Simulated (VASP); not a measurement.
# The defect H_Cl in a supercell of LiCl (Fm-3m), part 7 of 9

Aim: the formation energy and local structure of the defect H_Cl in LiCl (Fm-3m). The start is a computed cell from the Materials Project.

VASP 6.6.1, plane waves and PAW; the level of theory is named at each step.

So far. Step 8 (The defect cell, charge 0): The run ended after 9 ionic steps, 0.119 eV below its first step, once the forces on the free atoms met EDIFFG = -0.03. Step 8 (The defect cell, charge 0): The 6 first neighbours (Li) lie 2.54 Å from the site in the perfect crystal and 2.39 Å on average after the relaxation (-5.8 %).

## Step 9: Relaxing the defect, charge -1, spin collinear (continued)

Level of this step: PBEsol, spin-polarised, with small moments to start from; plane waves and PAW (Li, Cl, H) (VASP).

Spin moment in the PAW sphere by element, in μB:

```csv
element,atoms,mean,spread (r.m.s.),least,largest
Li,27,0.0069,0.0091,0.0000,0.0240
Cl,26,0.0008,0.0004,0.0000,0.0010
H,1,-0.0110,0.0000,-0.0110,-0.0110
```

The atoms nearest the centre:

```csv
atom,distance (Å),spin moment in the PAW sphere (μB)
H54,0.02,-0.0110
Li17,2.22,0.0240
Li26,2.24,0.0240
Li15,2.24,0.0240
Li18,2.24,0.0240
Li24,2.24,0.0230
Li23,2.25,0.0240
Cl49,3.57,0.0010
Cl48,3.58,0.0010
Cl46,3.58,0.0010
Cl42,3.58,0.0010
Cl41,3.58,0.0010
Cl38,3.58,0.0010
Cl39,3.58,0.0010
```

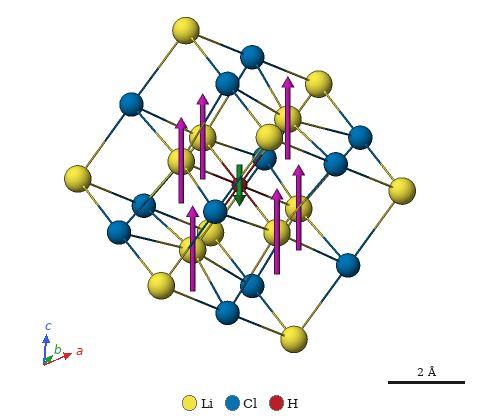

Spin moment in the PAW sphere as arrows, the longest 0.024 μB. Up and down stand for the sign. Atoms within 5 Å of the centre. Arrows give size and sign along the axis of quantisation, drawn up and down the page. The two directions have two colours.

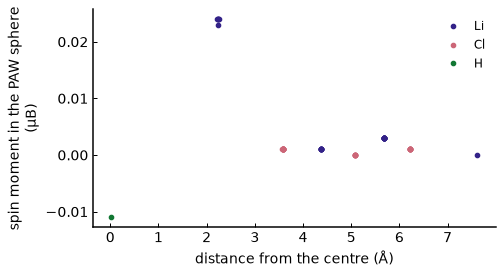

Spin moment in the PAW sphere against distance from the centre.

The run ended after 9 ionic steps, 0.312 eV below its first step, once the forces on the free atoms met EDIFFG = -0.03.

The 6 first neighbours (Li) lie 2.54 Å from the site in the perfect crystal and 2.24 Å on average after the relaxation (-11.9 %).

Levels at the Fermi energy are partly filled: the carrier is shared among close levels or spread over a band.

## Step 10: The defect cell, charge 1, spin collinear

This cell carries charge +1, set by NELECT and balanced by a uniform background.

The input, INCAR:

```
SYSTEM = Li27HCl26
PREC = Normal
ENCUT = 300
EDIFF = 1E-05
NELM = 120
ISMEAR = 0
SIGMA = 0.05
LREAL = Auto
ALGO = Fast
GGA = PS
NELECT = 209
ISPIN = 2
MAGMOM = 0 0 0 0 0 0 0 0 0 0 0 0 0 0 0 0 0 0 0 0 0 0 0.6 0.6 0 0.6 0 0 0 0 0 0 0 0 0 0 0 0 0 0 0 0 0 0 0 0 0 0 0 0 0 0 0 0.6
LORBIT = 11
LWAVE = True
LCHARG = .FALSE.
KPAR = 4
IBRION = 2
NSW = 50
ISIF = 2
EDIFFG = -0.03
POTIM = 0.4
MAXMIX = 40
ISYM = 0
```

The input, POSCAR:

```
Li27HCl26
1.0
    0.0000000000      7.6181400852      7.6181400852
    7.6181400852      0.0000000000      7.6181400852
    7.6181400852      7.6181400852      0.0000000000
Li Cl H
27 26 1
Direct
    0.0000000000      0.0000000000      0.0000000000
    0.0000000000      0.0000000000      0.3333333300
    0.0000000000      0.0000000000      0.6666666700
    0.0000000000      0.3333333300      0.0000000000
    0.0000000000      0.3333333300      0.3333333300
    0.0000000000      0.3333333300      0.6666666700
    0.0000000000      0.6666666700      0.0000000000
    0.0000000000      0.6666666700      0.3333333300
    0.0000000000      0.6666666700      0.6666666700
    0.3333333300      0.0000000000      0.0000000000
    0.3333333300      0.0000000000      0.3333333300
    0.3333333300      0.0000000000      0.6666666700
    0.3333333300      0.3333333300      0.0000000000
    0.3333333300      0.3333333300      0.3333333300
    0.3327807800      0.3303196300      0.6666910200
    0.3333333300      0.6666666700      0.0000000000
    0.3314705000      0.6658600100      0.3324282200
    0.3356062200      0.6669420500      0.6679710400
    0.6666666700      0.0000000000      0.0000000000
    0.6666666700      0.0000000000      0.3333333300
    0.6666666700      0.0000000000      0.6666666700
    0.6666666700      0.3333333300      0.0000000000
    0.6635601000      0.3386096200      0.3332566600
    0.6622384600      0.3345690700      0.6674082900
    0.6666666700      0.6666666700      0.0000000000
    0.6685094400      0.6613268600      0.3331797400
    0.6666666700      0.6666666700      0.6666666700
    0.1666666700      0.1666666700      0.1666666700
    0.1666666700      0.1666666700      0.5000000000
    0.1666666700      0.1666666700      0.8333333300
    0.1666666700      0.5000000000      0.1666666700
    0.1666666700      0.5000000000      0.5000000000
    0.1666666700      0.5000000000      0.8333333300
    0.1666666700      0.8333333300      0.1666666700
    0.1666666700      0.8333333300      0.5000000000
    0.1666666700      0.8333333300      0.8333333300
    0.5000000000      0.1666666700      0.1666666700
    0.5000000000      0.1666666700      0.5000000000
    0.5000000000      0.1666666700      0.8333333300
    0.5000000000      0.5000000000      0.1666666700
    0.5000000000      0.5000000000      0.8333333300
    0.5000000000      0.8333333300      0.1666666700
    0.5000000000      0.8333333300      0.5000000000
    0.5000000000      0.8333333300      0.8333333300
    0.8333333300      0.1666666700      0.1666666700
    0.8333333300      0.1666666700      0.5000000000
    0.8333333300      0.1666666700      0.8333333300
    0.8333333300      0.5000000000      0.1666666700
    0.8333333300      0.5000000000      0.5000000000
    0.8333333300      0.5000000000      0.8333333300
    0.8333333300      0.8333333300      0.1666666700
    0.8333333300      0.8333333300      0.5000000000
    0.8333333300      0.8333333300      0.8333333300
    0.5029077000      0.4966802900      0.5006036200
```

The input, KPOINTS:

```
Automatic mesh
0
Gamma
2 2 2
0 0 0
```

Potentials, in the order of the species: Li, Cl and H (PBE family, release 64).

The run is started by

```console
$ mpirun -np 4 vasp_std
```

The log of the run:

```text
[... set-up lines as in an earlier step ...]
 entering main loop
       N       E                     dE             d eps       ncg     rms          rms(c)
DAV:   1     0.101060486572E+04    0.10106E+04   -0.64302E+04  4376   0.857E+02
DAV:   2    -0.105888018113E+03   -0.11165E+04   -0.10899E+04  5448   0.198E+02
DAV:   3    -0.204583829328E+03   -0.98696E+02   -0.98355E+02  5048   0.691E+01
DAV:   4    -0.206289967636E+03   -0.17061E+01   -0.17028E+01  5128   0.108E+01
DAV:   5    -0.206329829181E+03   -0.39862E-01   -0.39832E-01  5016   0.161E+00BRMIX: very serious problems
 the old and the new charge density differ
 old charge density:   210.00000 new  208.99997
BRMIX: very serious problems
 the old and the new charge density differ
 old charge density:   210.00000 new  208.99997
BRMIX: very serious problems
 the old and the new charge density differ
 old charge density:   210.00000 new  208.99997
BRMIX: very serious problems
 the old and the new charge density differ
 old charge density:   210.00000 new  208.99997
    0.110E+01
RMM:   6    -0.205042295227E+03    0.12875E+01   -0.29712E+00  4256   0.309E+00    0.748E+00
RMM:   7    -0.204892567934E+03    0.14973E+00   -0.31218E+00  4261   0.302E+00    0.350E+00
RMM:   8    -0.204909230305E+03   -0.16662E-01   -0.35790E-01  4257   0.124E+00    0.131E+00
RMM:   9    -0.204907769396E+03    0.14609E-02   -0.10384E-01  4266   0.634E-01    0.807E-01
[...]
RMM:  14    -0.204896494789E+03   -0.41665E-04   -0.32636E-04  4141   0.355E-02    0.613E-02
RMM:  15    -0.204896436175E+03    0.58614E-04   -0.20681E-04  3832   0.199E-02    0.124E-02
RMM:  16    -0.204896434770E+03    0.14046E-05   -0.16820E-05  2674   0.810E-03
   1 F= -.20489643E+03 E0= -.20489248E+03  d E =-.204896E+03  mag=     0.8983
[... from here on, the cycles between the ionic steps are left out ...]
   2 F= -.20501843E+03 E0= -.20501704E+03  d E =-.121995E+00  mag=     0.9824
[...]
|     The electronic self-consistency was not achieved in the given           |
   3 F= -.20516016E+03 E0= -.20516016E+03  d E =-.263722E+00  mag=     1.0000
   4 F= -.20532628E+03 E0= -.20532628E+03  d E =-.429843E+00  mag=     0.9999
   5 F= -.20542872E+03 E0= -.20542872E+03  d E =-.532285E+00  mag=     1.0000
[...]
hard stop encountered!  aborting job ...
[...]
|     The electronic self-consistency was not achieved in the given           |
[...]
soft stop encountered!  aborting job ...
   6 F= -.20548044E+03 E0= -.20548044E+03  d E =-.153440E-13  mag=     0.9998
 writing wavefunctions
 deleting file STOPCAR
```

Run time: 51 min. Hardware: 4 MPI ranks of AMD EPYC 7R43, shared host; peak memory 3.3 GiB.

The steps of the relaxation:

```csv
step,energy less that of the first step (eV),largest force (eV/Å)
1,0.0000,0.5626
2,-0.1220,0.6146
3,-0.2637,0.5663
4,-0.4298,0.4272
5,-0.5323,0.2520
```

The atoms that moved most (Å):

```csv
atom,dx,dy,dz,length
Li23,-0.157,0.011,-0.008,0.158
Li26,0.018,-0.005,0.153,0.154
Li24,-0.008,0.153,0.007,0.153
Li18,0.139,-0.014,-0.007,0.140
Li17,0.011,-0.137,0.008,0.137
Li15,0.010,0.001,-0.134,0.135
Cl46,0.069,-0.070,0.000,0.098
Cl49,-0.001,-0.065,-0.068,0.094
```

The stop cut the electronic loop of the last step short, so that step is set aside; the step before it may be unsound too where the loop had begun to diverge.

The run met its time limit with a largest force of 0.25 eV/Å at its last finished step, so it is continued.

(Part 7 of 9 ends here.)

[Lines on the potential files, build, host, timing and source positions are cut from VASP's logs without a mark.]

[Logs are printed without paths, hosts, clocks, repeated set-up lines and the standing remarks that a program may print on its own settings, such as how far it seeks lower states.]

[Hosts, paths, dates, database ids (printed as entryN), source tags and the programs' standing remarks are cut or masked in the printed files.]

[Runs that stopped without an error message from VASP are left out.]

[In band tables of VASP the shares of atoms and orbitals are scaled to a sum of 1 inside the atoms' spheres.]
